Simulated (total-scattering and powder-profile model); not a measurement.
# When intensities mislead: texture in Ca₂BN₂Cl

Ca₂BN₂Cl in the orthorhombic space group Pnma, a = 11.658 Å, b = 3.891 Å and c = 8.965 Å. The lines were simulated for Cu Kα₁ and Kα₂ radiation, once for crystallites that point in all directions alike and once for a sample with a preferred orientation. Lines that stand closer than their width are drawn as one, and each pattern is scaled to its own strongest.

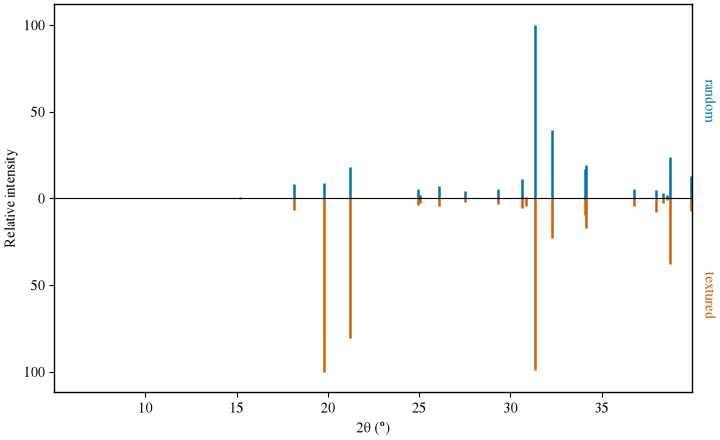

The clearest sign is the peak at 19.8°, (002): 9 % of the strongest in the random powder, 100 % in the textured one. The texture follows the March–Dollase function with parameter 0.5, under 1: crystallites lie mostly with (001) planes parallel to the sample's surface, as plates do, and reflections of planes near to them gain. All lines stay in place. Only the intensities mislead, for instance when they are used to find atomic positions or phase fractions.
